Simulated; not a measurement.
# WBr3F: from a guess to a relaxed structure

Where does this trial cell of WBr3F go when cell and atoms are let free?

Program: an electronic-structure code. Level of theory: DFT PBE, scalar-relativistic, plane waves, PAW. These are calculated values, not measurements.

2 further runs of the same task are left out: 1 for a known fault of the program, 1 set aside as unsound or not needed.

### 1 The system as given

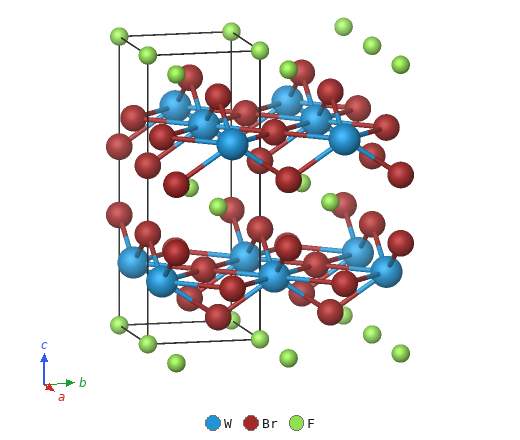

The starting structure, seen slightly off an axis (tungsten blue, bromine red, fluorine green). 2×2×1 cells are drawn. Atoms on the faces are drawn again on the opposite ones. The cell drawn here is the conventional one.

As a file:

```
CELL_PARAMETERS angstrom
-2.31101 2.31101 5.84936
2.31101 -2.31101 5.84936
2.31101 2.31101 -5.84936
ATOMIC_POSITIONS crystal
W 0.25000 0.75000 0.50000
Br 0.61830 0.61830 0.00000
Br 0.38170 0.38170 0.00000
Br 0.75000 0.25000 0.50000
F 0.00000 0.00000 0.00000
```

The cell is invented: species swapped into a database cell of EuGa3Cu (I-4m2, No. 119), with F on the Eu sites, Br on the Ga sites and W on the Cu sites. The dimensions are guesses.

### 2 A first look at the guess

The input, input.yaml:

```yaml
crystal:
  lattice:
    - [-2.31100836, 2.31100836, 5.84936219]
    - [2.31100836, -2.31100836, 5.84936219]
    - [2.31100836, 2.31100836, -5.84936219]
  atoms:
    - { symbol: W, position: [0.25, 0.75, 0.5] }
    - { symbol: Br, position: [0.61830294, 0.61830294, 0.0] }
    - { symbol: Br, position: [0.38169706, 0.38169706, 0.0] }
    - { symbol: Br, position: [0.75, 0.25, 0.5] }
    - { symbol: F, position: [0.0, 0.0, 0.0] }
basis:
  ecutwfc: 420
kpoints:
  mp_grid: { grid: [6, 6, 6] }
hamiltonian:
  xc: pbe
scf:
  occupations: { method: gaussian, width: 0.1 }
  lower_state_search: "off"
output:
  forces: true
  stress: true
  eigenvalues: true
```

Command:

```bash
$ dft run input.yaml --threads 1 --pin off --max-ram 2560MiB --backend cpu --events-out ev --progress --plain --runs-dir out
```

Standard output (excerpt; [...] marks lines left out):

```text
Warning: RAYON_NUM_THREADS=1 ignored (pool sized by the plan → 1); use --threads N
[...]
Pseudopotentials: kind: paw
Pseudopotential: W, paw, valence charge 14, recommended cutoff 420 eV (normal), W.paw
Pseudopotential: Br, paw, valence charge 7, recommended cutoff 420 eV (normal), Br.paw
Pseudopotential: F, paw, valence charge 7, recommended cutoff 420 eV (normal), F.paw
Functional definition: PBE
[...]
Crystal: 5 atoms, lattice volume = 124.960 Å³
Basis set: ecut = 420 eV, 2403 PW (Γ), FFT grids on a1+a3, a2+a3, a3, exchange–correlation on 64×64×90 points (8 copies of the dense FFT grid, shifted against one another)
Bands: 26, of which v1, the nominal top of the filled ones, is band 21 counted from 1 (20 counted from 0)
[...]
SCF converged after 8 iterations
Free energy (F): -19534.987954 eV
[...]
E sigma→0 (E₀):  -19534.970263 eV
Entropy (-TS):   -0.035383 eV (-7.077 meV/atom)
Fermi energy:    5.406435 eV
[...]
--- Forces (eV/Å), atoms counted from 1 ---
  atom   1  W     -0.00000000     0.00000000     0.00000000
  atom   2  Br    -0.00000000     0.00000000    -0.10778023
  atom   3  Br     0.00000000     0.00000000     0.10778023
  atom   4  Br    -0.00000000     0.00000000     0.00000000
  atom   5  F      0.00000000     0.00000000     0.00000000
[...]
--- Stress (GPa, compression-positive) ---
       -5.663554       0.000000       0.000000
        0.000000      -5.663554       0.000000
        0.000000       0.000000       5.261738
  P = ⅓ Tr σ = -2.0218 GPa (-20.218 kbar)
--- Band table (eV; the first three rows and the last of 30) ---
[... band rows left out ...]
[...]
```

It took 3.7 s on 1 thread of Intel Xeon 6985P-C at 2.30GHz (Granite Rapids), shared host; peak memory 0.4 GiB.

Read-out: pressure -2.0 GPa, largest force 0.11 eV/Å, gap on this mesh none (metal). The relaxation goes to the converged mesh at once.

(Continued in part 2 of 4.)
